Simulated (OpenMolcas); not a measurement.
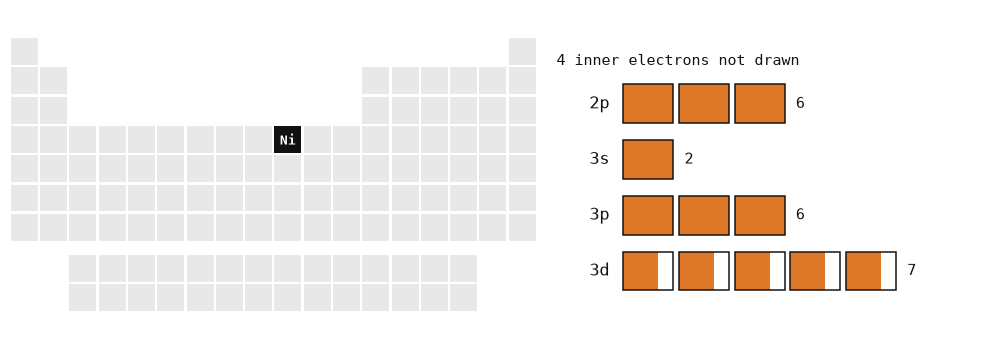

Fig. 1: Left, the place of nickel in the periodic table; right, the outer shells of the leading configuration of the lowest level: a box for each of the 2l + 1 orbitals, shaded by the share of the shell that is filled, with the electron count at the right.

# Multiconfigurational calculation: Ni³⁺ (part 1 of 2)

Ni³⁺, among 6 point charges of −1.6 e at 1.79 Å, trigonal prism (D3h), axial distortion 0.88, whose field is part of the energies. Computed at this level: state-averaged CASSCF, active space 7 electrons in the shell 3d, basis ANO-RCC-VDZP, DKH2 scalar Hamiltonian, spin-orbit coupling by RASSI with atomic mean-field integrals (OpenMolcas).

## Input file
```
&GATEWAY
Coord
1

Ni 0.0 0.0 0.0
Basis=ANO-RCC-VDZP
Group=NoSym
NoMove
AngMom=0.0 0.0 0.0
AMFI
XField
6 Angstrom 0
1.225521 0.000000 1.304683 -1.600000
-0.612761 1.061333 1.304683 -1.600000
-0.612761 -1.061333 1.304683 -1.600000
1.225521 0.000000 -1.304683 -1.600000
-0.612761 1.061333 -1.304683 -1.600000
-0.612761 -1.061333 -1.304683 -1.600000
&SEWARD
&RASSCF
FileOrb=start.orb
Symmetry=1
Spin=4
nActEl=7 0 0
Inactive=9
Ras2=5
CIRoot=10 10 1
SDav=10
CIMx=300
Iter=120 100
PrWF=0.3
OrbListing=Nothing
MaxOrb=0
>>> COPY $Project.JobIph JOB001
&RASSCF
FileOrb=start.orb
Symmetry=1
Spin=2
nActEl=7 0 0
Inactive=9
Ras2=5
CIRoot=40 40 1
SDav=40
CIMx=300
Iter=120 100
PrWF=0.3
OrbListing=Nothing
MaxOrb=0
>>> COPY $Project.JobIph JOB002
&RASSI
NrOfJobIphs=2 10 40
1 2 3 4 5 6 7 8 9 10
1 2 3 4 5 6 7 8 9 10 11 12 13 14 15 16 17 18 19 20 21 22 23 24 25 26 27
28 29 30 31 32 33 34 35 36 37 38 39 40
IphNames
JOB001
JOB002
EJob
SpinOrbit
DIPRint=1.0
SOCoupling=1000.0
Subsets=2
Property=9
'ANGMOM' 1 'ANGMOM' 2 'ANGMOM' 3 'MLTPL  1' 1 'MLTPL  1' 2 'MLTPL  1' 3
'AMFI' 1 'AMFI' 2 'AMFI' 3
SOProperty=3
'ANGMOM' 1 'ANGMOM' 2 'ANGMOM' 3
```

The file start.orb holds starting orbitals from an earlier step. A driver script formed the levels outside the program, from RASSI's spin-orbit matrix and the active-space energies, averaged over the components of each term or state.

Hardware: 1 CPU thread, shared host.

Run as:
```bash
OMP_NUM_THREADS=1 MOLCAS_MEM=1689 MOLCAS_PROJECT=a pymolcas a.inp > a.log  # once for each step of the input, in one work folder
```

## Log (extracts)
```
--- SEWARD ---
Basis set label: NI.ANO-RCC...5S4P2D1F.

      Electronic valence basis set:
      ------------------
      Associated Effective Charge  28.000000 au
      Associated Actual Charge     28.000000 au
      Nuclear Model: Point charge

      Shell  nPrim  nBasis  Cartesian Spherical Contaminant
         s      21       5        X
         p      15       4        X
         d      10       2                 X
         f       6       1                 X
                  Relativistic Douglas-Kroll-Hess integrals:
                    - DKH order of Hamiltonian: 2
                    - DKH order of Properties : 0
                  Atomic mean-field integrals
--- RASSCF ---
Wave function specifications:
      -----------------------------

      Number of closed shell electrons          18
      Number of electrons in active shells       7
      Max number of holes in RAS1 space          0
      Max nr of electrons in RAS3 space          0
      Number of inactive orbitals                9
      Number of active orbitals                  5
      Number of secondary orbitals              20
      Spin quantum number                      1.5
      State symmetry                             1
Orbital specifications:
      -----------------------

      Symmetry species                           1
                                                 a
      Frozen orbitals                            0
      Inactive orbitals                          9
      Active orbitals                            5
      RAS1 orbitals                              0
      RAS2 orbitals                              5
      RAS3 orbitals                              0
      Secondary orbitals                        20
      Deleted orbitals                           0
      Number of basis functions                 34
      Number of CSFs                            10
      Number of root(s) required                10
      Iter CI   SX   CI       RASSCF       Energy    max ROT     max BLB   max BLB  Level Ln srch  Step   QN
          iter iter root      energy       change     param      element    value   shift minimum  type update
 Nr of preliminary CI iterations:   1
      Total energies have been shifted. Add                -1000.00 au
        1   1    8    0  -525.05678221    0.00E+00  -1.65E-01*  13  26 1  6.55E-01*  0.00   0.00    SX    NO
        2   1    9    0  -525.36288348   -3.06E-01* -7.38E-02    8  21 1  4.30E-01*  0.37   0.00    SX    NO
        3   1    8    0  -525.42656188   -6.37E-02*  4.58E-02    9  22 1 -1.85E-01*  0.07   0.00    SX    NO
        4   1    8    0  -525.43881426   -1.23E-02* -3.23E-02    8  21 1  1.34E-01*  0.25   0.00    SX    NO
        5   1    8    0  -525.44617122   -7.36E-03*  1.23E-02    9  22 1 -8.95E-02*  0.12   0.61    QN   YES
        6   1    7    0  -525.45154472   -5.37E-03* -9.91E-04    9  22 1 -3.35E-03*  0.17   1.02    QN   YES
        7   1    6    0  -525.45155174   -7.02E-06* -4.37E-04   12  15 1  4.66E-04*  0.17   1.21    QN   YES
        8   1    5    0  -525.45155223   -4.87E-07*  7.15E-05    8  21 1  1.08E-04*  0.17   1.12    QN   YES
        9   1    4    0  -525.45155224   -1.39E-08*  4.44E-06    7  20 1  2.31E-05   0.17   1.09    QN   YES
       10   1    3    0  -525.45155224   -2.40E-10   7.69E-07    7  20 1  1.53E-06   0.17   1.09    QN   YES
      Convergence after 10 iterations
       11   1    3    0  -525.45155224   -4.55E-12   7.69E-07   10  23 1  2.64E-07   0.17   1.09    QN   YES
      Natural orbitals and occupation numbers for root  1
      sym 1:   1.000000   1.000000   2.000000   1.000000   2.000000
      Natural orbitals and occupation numbers for root  2
      sym 1:   2.000000   1.000000   2.000000   1.000000   1.000000
      Natural orbitals and occupation numbers for root  3
      sym 1:   1.499999   1.500001   1.000000   1.499999   1.500001
::    RASSCF root number  1 Total energy:  -1525.49217267
::    RASSCF root number  2 Total energy:  -1525.49217267
::    RASSCF root number  3 Total energy:  -1525.48675529
::    RASSCF root number  4 Total energy:  -1525.48675254
::    RASSCF root number  5 Total energy:  -1525.48040884
::    RASSCF root number  6 Total energy:  -1525.47497651
::    RASSCF root number  7 Total energy:  -1525.47497651
::    RASSCF root number  8 Total energy:  -1525.39784061
::    RASSCF root number  9 Total energy:  -1525.36473339
::    RASSCF root number 10 Total energy:  -1525.36473337
--- RASSCF ---
Wave function specifications:
      -----------------------------

      Number of closed shell electrons          18
      Number of electrons in active shells       7
      Max number of holes in RAS1 space          0
      Max nr of electrons in RAS3 space          0
      Number of inactive orbitals                9
      Number of active orbitals                  5
      Number of secondary orbitals              20
      Spin quantum number                      0.5
      State symmetry                             1
Orbital specifications:
      -----------------------

      Symmetry species                           1
                                                 a
      Frozen orbitals                            0
      Inactive orbitals                          9
      Active orbitals                            5
      RAS1 orbitals                              0
      RAS2 orbitals                              5
      RAS3 orbitals                              0
      Secondary orbitals                        20
      Deleted orbitals                           0
      Number of basis functions                 34
      Number of CSFs                            40
      Number of root(s) required                40
      Iter CI   SX   CI       RASSCF       Energy    max ROT     max BLB   max BLB  Level Ln srch  Step   QN
          iter iter root      energy       change     param      element    value   shift minimum  type update
 Nr of preliminary CI iterations:   1
      Total energies have been shifted. Add                -1000.00 au
        1   1    7    0  -525.31266657    0.00E+00   5.08E-03   11  24 1 -1.64E-02*  0.17   0.00    SX    NO
        2   1    8    0  -525.31294489   -2.78E-04* -2.38E-03    9  22 1 -1.59E-02*  0.15   0.00    SX    NO
        3   1    8    0  -525.31300704   -6.21E-05*  1.89E-03    8  20 1  8.57E-03*  0.16   0.00    SX    NO
        4   1    7    0  -525.31303678   -2.97E-05*  1.31E-03    9  22 1 -6.64E-03*  0.15   0.00    SX    NO
        5   1    7    0  -525.31305156   -1.48E-05* -5.46E-04    9  22 1  4.64E-03*  0.16   0.58    LS   YES
        6   1    5    0  -525.31306714   -1.56E-05*  2.52E-05    9  22 1 -5.24E-05   0.16   1.00    QN   YES
        7   1    5    0  -525.31306714   -6.52E-09  -1.37E-05    9  22 1 -1.47E-05   0.16   1.42    QN   YES
      Convergence after  7 iterations
        8   1    5    0  -525.31306714   -7.35E-10  -1.37E-05    8  20 1  2.29E-06   0.16   1.42    QN   YES
      Natural orbitals and occupation numbers for root  1
      sym 1:   1.706600   1.134267   1.889022   0.524341   1.745770
      Natural orbitals and occupation numbers for root  2
      sym 1:   1.889051   0.524342   1.745630   1.134267   1.706709
      Natural orbitals and occupation numbers for root  3
      sym 1:   1.613210   1.113680   1.546223   1.113678   1.613210
::    RASSCF root number  1 Total energy:  -1525.39886621
::    RASSCF root number  2 Total energy:  -1525.39886620
::    RASSCF root number  3 Total energy:  -1525.39632210
::    RASSCF root number  4 Total energy:  -1525.38881048
::    RASSCF root number  5 Total energy:  -1525.38881048
::    RASSCF root number  6 Total energy:  -1525.38528094
::    RASSCF root number  7 Total energy:  -1525.38528094
::    RASSCF root number  8 Total energy:  -1525.38490948
::    RASSCF root number  9 Total energy:  -1525.38333721
::    RASSCF root number 10 Total energy:  -1525.38330122
::    RASSCF root number 11 Total energy:  -1525.37917245
::    RASSCF root number 12 Total energy:  -1525.37917244
::    RASSCF root number 13 Total energy:  -1525.37364394
::    RASSCF root number 14 Total energy:  -1525.37364394
::    RASSCF root number 15 Total energy:  -1525.36476692
::    RASSCF root number 16 Total energy:  -1525.36476692
::    RASSCF root number 17 Total energy:  -1525.35066324
::    RASSCF root number 18 Total energy:  -1525.35066324
::    RASSCF root number 19 Total energy:  -1525.35057554
::    RASSCF root number 20 Total energy:  -1525.35056761
::    RASSCF root number 21 Total energy:  -1525.34937834
::    RASSCF root number 22 Total energy:  -1525.32835712
::    RASSCF root number 23 Total energy:  -1525.32835711
::    RASSCF root number 24 Total energy:  -1525.32657648
::    RASSCF root number 25 Total energy:  -1525.32551618
::    RASSCF root number 26 Total energy:  -1525.32551618
::    RASSCF root number 27 Total energy:  -1525.32172018
::    RASSCF root number 28 Total energy:  -1525.32172018
::    RASSCF root number 29 Total energy:  -1525.25683455
::    RASSCF root number 30 Total energy:  -1525.25683455
```

(Continued in part 2.) Outcome of the run: converged.

Run time: the OpenMolcas run behind this needed 8.6 s on one thread (processor not recorded).
